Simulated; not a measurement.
# Rh_Be in Be₃N₂ by PBEsol and r²SCAN

Rh on a Be site (Rh_Be) in Be₃N₂ (P6₃/mmc), in a supercell of 120 atoms, run with PBEsol and with r²SCAN, both on PBEsol geometries, the first with 2 × 2 × 2 k-points, the second with 1 × 1 × 1 k-points. Chemical potentials are those of the pure elements in each functional. For Be that is the Be-rich limit. Other conditions shift all charge states alike, by an amount that depends on the compounds of Rh too. Each panel has its own valence edge at zero. The table lists the levels that lie inside the gap in both.

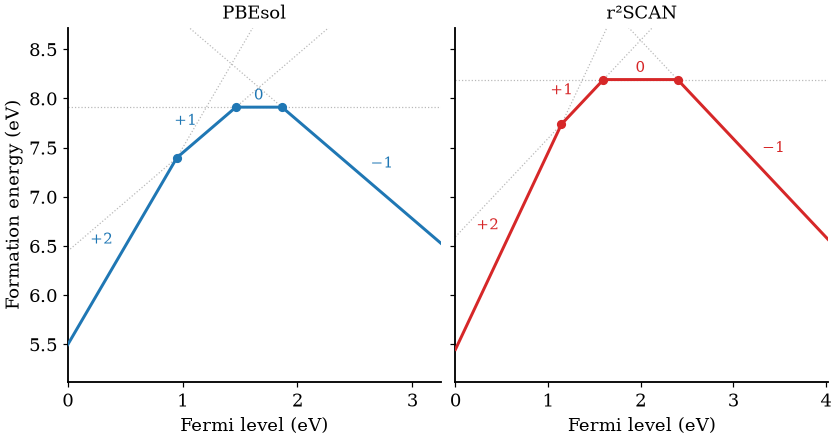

```
level above the valence edge (eV)  PBEsol  r²SCAN
                         ε(+2/+1)    0.95    1.15
                          ε(+1/0)    1.46    1.60
                          ε(0/−1)    1.87    2.40
                              gap    3.25    4.03
```

The gap opens from 3.25 eV in PBEsol to 4.03 eV in r²SCAN. Through the gap the lowest state goes +2 → +1 → 0 → −1 in both. Of the levels inside both gaps, counted from each one's valence edge, ε(0/−1) moves the most, up by 0.53 eV. Under these conditions the neutral defect costs 7.91 eV in PBEsol and 8.19 eV in r²SCAN. The k-points differ too, so differences of a tenth of an eV needn't come from the functional. Charge states from +2 to −1 were run. Dotted lines continue the other charge states. The host's structure is taken as given; whether Be₃N₂ has it at room conditions isn't tested.

Unless a measurement is named, the values are calculated.

Measured cost of this study's runs, whether or not they are used above, all on 8 threads of Arm Neoverse V2, shared host:

| run | level | formula | atoms | charge | k-mesh | cutoff | runs | wall time |
| --- | --- | --- | --- | --- | --- | --- | --- | --- |
| cell relaxation | PBEsol | Be3N2 | 10 | 0 | 11×11×3 | 420 eV | 1 | 2.5 s |
| DFPT phonons | PBEsol | Be3N2 | 10 | 0 | 10×10×3 | 420 eV | 1 | 34 s |
| SCF | PBEsol | Be3N2 | 10 to 120 | 0 | 1×1×1 to 11×11×3 | 420 eV | 3 | 0.55 to 3.1 s each |
| relaxation of atoms | PBEsol | Be3N2; Be71RhN48 | 30 to 120 | -1 to +1 | 1×1×1 to 2×2×1 | 420 eV | 5 | 3.9 s to 5.9 min each |
| relaxation of atoms | PBEsol, spin-polarised | Be71RhN48 | 120 | -1 to +2 | 1×1×1 | 420 eV | 8 | 95 s to 9.6 min each |
| SCF and bands | PBEsol | Be3N2 | 10 | 0 | 11×11×3 | 420 eV | 2 | 2.9 to 3.4 s each |
| SCF, from a saved state | PBEsol | Be71RhN48 | 120 | -1 to +1 | 2×2×2 | 420 eV | 2 | 74 to 90 s each |
| SCF, from a saved state | PBEsol, spin-polarised | Be71RhN48 | 120 | 0 | 2×2×2 | 420 eV | 8 | 2.7 to 4.4 min each |
| SCF and fields at the nuclei, from a saved state | PBEsol, spin-polarised | Be71RhN48 | 120 | -1 to +2 | 2×2×2 | 420 eV | 8 | 2.3 to 2.8 min each |
| place-levels (post-processing) | PBEsol | Be71RhN48 | 120 | 0 | – | – | 1 | 2 s |
| SCF | r2SCAN | Be71RhN48; Be3N2 | 30 to 120 | -1 to +1 | 1×1×1 to 2×2×1 | 500 eV | 3 | 5.7 to 38 s each |
| SCF and fields at the nuclei | r2SCAN, spin-polarised | Be71RhN48 | 120 | -1 to +2 | 1×1×1 | 500 eV | 8 | 81 to 94 s each |
| SCF and bands | r2SCAN | Be3N2 | 10 | 0 | 11×11×3 | 500 eV | 1 | 6.3 s |
| place-levels (post-processing) | r2SCAN | Be71RhN48 | 120 | 0 | – | – | 1 | 1 s |

Each time is that of one step. Some steps read the files of earlier runs, which need not all be listed here.
